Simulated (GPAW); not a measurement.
**Magnetic state of EuCd2Sb2 from several starts**

Wanted: the moments of EuCd2Sb2 and the energy of each order that was tried.

Method: PBE with U = 6 eV on Eu f; plane waves with GPAW's PAW setups, scalar-relativistic, in GPAW 26.7.0.

### 1. The structure

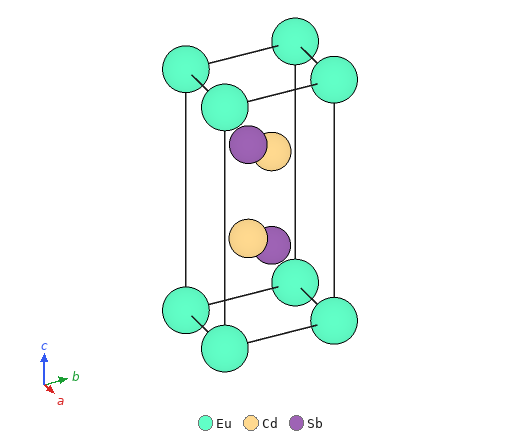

Start, viewed slightly off an axis; europium green, cadmium orange, antimony purple. Some periodic images of atoms are drawn too.

The cell comes from a database of computed structures and need not be the stable phase.

### 2. Start 1: ferro +

Parallel moments need no larger cell; this start tests for a ferromagnetic state only. A Hubbard U of customary size acts on the open shell; it was not fitted to this crystal.

File order1.py:

```python
import json
import numpy as np
from ase import Atoms
from ase.parallel import paropen, parprint
from gpaw import GPAW

atoms = Atoms(['Eu', 'Cd', 'Cd', 'Sb', 'Sb'],
    cell=[[4.74392158, 0.0, 0.0],
         [-2.37196079, 4.10835661, 0.0],
         [0.0, 0.0, 7.70451817]],
    scaled_positions=[[0.0, 0.0, 0.0],
         [0.66666667, 0.33333333, 0.36530419],
         [0.33333333, 0.66666667, 0.63469581],
         [0.66666667, 0.33333333, 0.75441209],
         [0.33333333, 0.66666667, 0.24558791]],
    pbc=True,
    magmoms=[7.0, 0.0, 0.0, 0.0, 0.0])
atoms.calc = GPAW(mode={'name': 'pw', 'ecut': 700},
    xc='PBE',
    kpts={'size': (8, 8, 4), 'gamma': True},
    occupations={'name': 'fermi-dirac', 'width': 0.05},
    convergence={'density': 1e-05, 'energy': 1e-05},
    maxiter=200,
    setups={'Eu': ':f,6.0'},
    symmetry={'tolerance': 1e-4},
    txt='order1.txt')
e = atoms.get_potential_energy(force_consistent=True)
res = {'free_energy': e, 'energy_sigma0': atoms.get_potential_energy(), 'fermi_energy': atoms.calc.get_fermi_level()}
res['moments'] = atoms.get_magnetic_moments().tolist()
res['total'] = atoms.get_magnetic_moment()
parprint('site moments (muB):', np.round(res['moments'], 3))
parprint(f"total moment: {res['total']:.3f} muB")
parprint(f'free energy: {e:.6f} eV')
atoms.calc.write('order1.gpw')
with paropen('results.json', 'w') as f:
    json.dump(res, f)
```

Command:

```console
> OMP_NUM_THREADS=1 mpirun -n 4 gpaw python order1.py > order1.log
```

Log:

```text
site moments (muB): [ 6.804e+00 -5.000e-03 -5.000e-03 -1.900e-02 -1.900e-02]
total moment: 6.993 muB
free energy: -23.148281 eV

--- order1.txt ---
Input parameters:
  mode=PW(ecut=700),
  convergence={'density': 1e-05, 'energy': 1e-05},
  kpts=MonkhorstPack(size=(8, 8, 4), gamma=True),
  maxiter=200,
  occupations=Occupations(name='fermi-dirac', width=0.05),
  setups={'Eu': ':f,6.0'},
  symmetry=Symmetry(tolerance=0.0001),
  xc=XC(name='PBE')

Diagonalizing LCAO Hamiltonian
Converting LCAO to pw mode

              Sb
         Cd

         Sb   Cd

       Eu

Atoms  # Å, Bohr magnetons
|   | symbol |         x |        y |        z |    initial magnetic moments |
|---|--------|-----------|----------|----------|-----------------------------|
| 0 |     Eu |  0.000000 | 0.000000 | 0.000000 | ( 0.0000,  0.0000,  7.0000) |
| 1 |     Cd |  2.371961 | 1.369452 | 2.814493 | ( 0.0000,  0.0000,  0.0000) |
| 2 |     Cd | -0.000000 | 2.738904 | 4.890025 | ( 0.0000,  0.0000,  0.0000) |
| 3 |     Sb |  2.371961 | 1.369452 | 5.812382 | ( 0.0000,  0.0000,  0.0000) |
| 4 |     Sb | -0.000000 | 2.738904 | 1.892137 | ( 0.0000,  0.0000,  0.0000) |

Unit cell  # Å
| periodic |         x |        y |        z |  lengths |     angles |
|----------|-----------|----------|----------|----------|------------|
|      yes |  4.743922 | 0.000000 | 0.000000 | 4.743922 |  90.000000 |
|      yes | -2.371961 | 4.108357 | 0.000000 | 4.743922 |  90.000000 |
|      yes |  0.000000 | 0.000000 | 7.704518 | 7.704518 | 120.000000 |

Number of symmetries: 12

BZ-sampling:
  Number of BZ points: 256
  Number of IBZ points: 35

  Monkhorst-Pack size: [8, 8, 4]
  Monkhorst-Pack shift: [0.0625, 0.0625, 0.125]

K-points  # in reciprocal-cell coordinates
|     |                                coordinates |     weight |
|-----|--------------------------------------------|------------|
|   0 | (  0.00000000,   0.00000000,   0.00000000) | 0.00390625 |
|   1 | (  0.00000000,   0.00000000,   0.25000000) | 0.00781250 |
|   2 | (  0.00000000,   0.00000000,   0.50000000) | 0.00390625 |
|   3 | (  0.12500000,   0.00000000,  -0.25000000) | 0.02343750 |
|   4 | (  0.12500000,   0.00000000,   0.00000000) | 0.02343750 |
|   5 | (  0.12500000,   0.00000000,   0.25000000) | 0.02343750 |
|   6 | (  0.12500000,   0.00000000,   0.50000000) | 0.02343750 |
|   7 | (  0.25000000,  -0.12500000,   0.00000000) | 0.02343750 |
|   8 | (  0.25000000,  -0.12500000,   0.25000000) | 0.04687500 |
|   9 | (  0.25000000,  -0.12500000,   0.50000000) | 0.02343750 |
| ... |                                            |            |
|  34 | (  0.50000000,   0.50000000,   0.50000000) | 0.01171875 |

Plane wave coefficients: 6344
Cutoff: 700.0 eV

Spin-components: 2 (collinear spins)
Bands:           51
Projectors:      32
Spin-degeneracy: 1
Datatype:        complex128

Parallelization:
  kpt:    4
  domain: 1
  band:   1

Density:
  Valence electrons: 71.0
  Components: 2
  Grid points: [30 30 48]
  Charge: 0.0  # |e|

Potential:
  Grid points: [30 30 48]

species:
  Eu:
    name:    Europium
    Z:       63.0
    valence: 17
    core:    46
    charge:  0.0  # [|e|]
    Hubbard: {U: 6.0,  # eV
              l: 3,
              scale: True}
    compensation charges:
      type: gauss
      rc: 0.35  # [Å]
      lmax: 2
    cutoffs:
      filter: 1.17  # [Å]
      core: 1.91  # [Å]
    projectors
    | kind |    occ | energy [eV] | rcut [Å] |
    |------|--------|-------------|----------|
    |   5s |  2.000 |     -44.666 |    1.164 |
    |   6s |  2.000 |      -3.623 |    1.164 |
    |   5p |  6.000 |     -23.775 |    1.164 |
    |   6p |  0.000 |      -1.197 |    1.164 |
    |   5d |  0.000 |      -1.557 |    1.164 |
    |   4f |  7.000 |      -2.712 |    1.164 |
    |    d |        |      25.654 |    1.164 |
    |    f |        |      24.500 |    1.164 |

    Using partial waves for Eu as LCAO basis

  Cd:
    name:    Cadmium
    Z:       48.0
    valence: 12
    core:    36
    charge:  0.0  # [|e|]
    compensation charges:
      type: gauss
      rc: 0.38  # [Å]
      lmax: 2
    cutoffs:
      filter: 2.12  # [Å]
      core: 2.62  # [Å]
    projectors
    | kind |    occ | energy [eV] | rcut [Å] |
    |------|--------|-------------|----------|
    |   5s |  2.000 |      -5.655 |    1.191 |
    |   5p |  0.000 |      -1.186 |    1.228 |
    |   4d | 10.000 |     -11.739 |    1.164 |
    |    s |        |      21.556 |    1.191 |
    |    p |        |      26.026 |    1.228 |
    |    d |        |      15.473 |    1.164 |

    Using partial waves for Cd as LCAO basis

  Sb:
    name:    Antimony
    Z:       51.0
    valence: 15
    core:    36
    charge:  0.0  # [|e|]
    compensation charges:
      type: gauss
      rc: 0.36  # [Å]
      lmax: 2
    cutoffs:
      filter: 2.23  # [Å]
      core: 2.23  # [Å]
    projectors
    | kind |    occ | energy [eV] | rcut [Å] |
    |------|--------|-------------|----------|
    |   5s |  2.000 |     -12.815 |    1.154 |
    |   5p |  3.000 |      -4.830 |    1.233 |
    |   4d | 10.000 |     -33.514 |    1.196 |
    |    s |        |      14.396 |    1.154 |
    |    p |        |      22.381 |    1.233 |
    |    d |        |      -6.303 |    1.196 |

    Using partial waves for Sb as LCAO basis

Reference energy: -951990.164780  # eV

eigensolver:
  PPCG
  Converge bands: occupied
  niter=2

density mixing:
  MSR1-Mixer
  Pratt-step length: 0.05
  Maximum mixing coefficient: 0.75
  Old densities: 10
  SVD Regularization: 0.005
  Good broyden scale: 1.0
  Trust region scale: 1.0
  Backstep threshold: 4.0
  History deletion threshold: 6.0
  Fourier metric: weight=20.0, sigma=0.015

occupation numbers:
  Fermi-Dirac:
    width: 0.0500  # eV

poisson solver:
  ecut: 5600.0  # eV

xc functional:
  name: PBE with 2 nearest neighbor stencil

convergence criteria:
- Maximum integral of absolute [dens]ity change: 1e-05 electrons / valence electron
- Maximum [total energy] change in last 3 cyles: 1e-05 eV / valence electron
- Maximum integral of absolute [eigenst]ate change: 4e-08 eV^2 / valence electron
maximum number of iterations: 200

SCF iterations
|iter     |      energy | eigst |  dens |  magmom |
|---------|-------------|-------|-------|---------|
|iter:   1|       0s |  -24.017500 | +0.52 |       |  +7.0058|
|iter:   2|      11s |  -23.767531 | -1.29 | -1.32 |  +7.0055|
|iter:   3|      21s |  -23.155645 | -0.91 | -1.37 |  +7.0025|
|iter:   4|      32s |  -23.142431 | -1.97 | -1.74 |  +6.9984|
|iter:   5|      42s |  -23.148169 | -2.76 | -2.10 |  +6.9950|
|iter:   6|      53s |  -23.147183 | -3.29 | -2.55 |  +6.9942|
|iter:   7|      64s |  -23.147355 | -4.15 | -2.98 |  +6.9934|
|iter:   8|      74s |  -23.147368c| -5.04 | -3.70 |  +6.9934|
|iter:   9|      85s |  -23.147370c| -6.00 | -4.15 |  +6.9933|
|iter:  10|      96s |  -23.147370c| -6.58 | -4.43 |  +6.9933|
|iter:  11|     103s |  -23.147370c| -7.53c| -4.92 |  +6.9933|
|iter:  12|     110s |  -23.147370c| -7.68c| -5.26c|  +6.9934|

Converged in 12 steps
Energy contributions relative to reference atoms: (reference = -951990.164780)

Energy contributions:
  Kinetic:          56.538853
  Coulomb:         -47.909029
  Zero:             -0.033303
  External:          0.000000
  Xc:              -31.742980
  Entropy:          -0.001822
  Spinorbit:         0.000000
  ----------------------------
  Free energy:     -23.148281
  Extrapolated:    -23.147370

dipole moment: (-12.990609, -22.500395, -42.195631)  # |e|*Ang

Total magnetic moment: (0.000000, 0.000000, 6.993350)

Local magnetic moments
|        x |        y |         z |
|----------|----------|-----------|
| 0.000000 | 0.000000 |  6.804172 |  # Eu   0
| 0.000000 | 0.000000 | -0.004635 |  # Cd   1
| 0.000000 | 0.000000 | -0.004635 |  # Cd   2
| 0.000000 | 0.000000 | -0.019124 |  # Sb   3
| 0.000000 | 0.000000 | -0.019124 |  # Sb   4

Fermi level: 6.399
Eigenvalues  # (at kpt = [0.000, 0.000, 0.000])
| band index |      eig [eV] | occ [0-1] |      eig [eV] | occ [0-1] |
|------------|---------------|-----------|---------------|-----------|
|          0 |       -34.001 |     1.000 |       -30.838 |     1.000 |
|        ... |               |           |               |           |
|         27 |         4.584 |     1.000 |         5.020 |     1.000 |
|         28 |         4.626 |     1.000 |         5.020 |     1.000 |
|         29 |         4.626 |     1.000 |         6.042 |     0.999 |
|         30 |         4.690 |     1.000 |         6.366 |     0.658 |
|         31 |         4.712 |     1.000 |         6.366 |     0.658 |
|         32 |         4.712 |     1.000 |         6.687 |     0.003 |
|         33 |         4.743 |     1.000 |         7.033 |     0.000 |
|         34 |         4.935 |     1.000 |         8.462 |     0.000 |
|         35 |         4.935 |     1.000 |         8.687 |     0.000 |
|         36 |         6.256 |     0.945 |         8.687 |     0.000 |
|         37 |         6.530 |     0.067 |         9.777 |     0.000 |
|         38 |         6.530 |     0.067 |         9.777 |     0.000 |
|         39 |         6.721 |     0.002 |        10.057 |     0.000 |
|         40 |         6.943 |     0.000 |        10.057 |     0.000 |
|         41 |         8.060 |     0.000 |        11.408 |     0.000 |
|        ... |               |           |               |           |
|         50 |        14.177 |     0.000 |        15.171 |     0.000 |

No gap
No difference between direct/indirect transitions
```

Wall time 2.2 min (4 MPI ranks of Intel Xeon Platinum 8259CL at 2.50GHz (Skylake/Cascade Lake), shared host); peak memory 1.6 GiB; 8.8 min of CPU time.

Spin moment in the augmentation sphere by atom:

```
atom  spin moment in the augmentation sphere (μB)
 Eu1                                         6.80
 Cd2                                         0.00
 Cd3                                         0.00
 Sb4                                        -0.02
 Sb5                                        -0.02
```

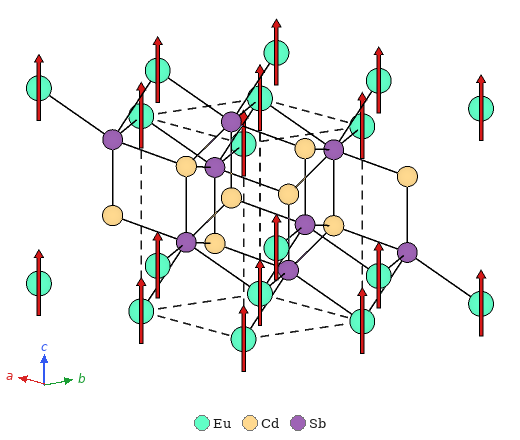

Spin moment in the augmentation sphere as arrows, the longest 6.80 μB. Up and down stand for the sign. Arrows give size and sign along the axis of quantisation, drawn up and down the page. Bonds to atoms that aren't drawn are left out. 2×2×1 cells are drawn. Some periodic images of atoms are drawn too.

Numbers from this step:

* magnetization: 6.993 μB
* final state: ferromagnetic

After 12 cycles the largest moment stands at 6.80 μB.

(Continued in part 2 of 2.)

[Logs and program files are shortened in this print: banners, set-up blocks, solver, clock and traceback lines can be left out without a mark of their own.]

[Logs are printed without paths, hosts, clocks, repeated set-up lines and the standing remarks that a program may print on its own settings, such as how far it seeks lower states.]

[Hosts, paths, dates, database ids (printed as entryN), source tags and the programs' standing remarks are cut or masked in the printed files.]

[Where a cell is said to come from a database of computed structures, the database is the Materials Project.]
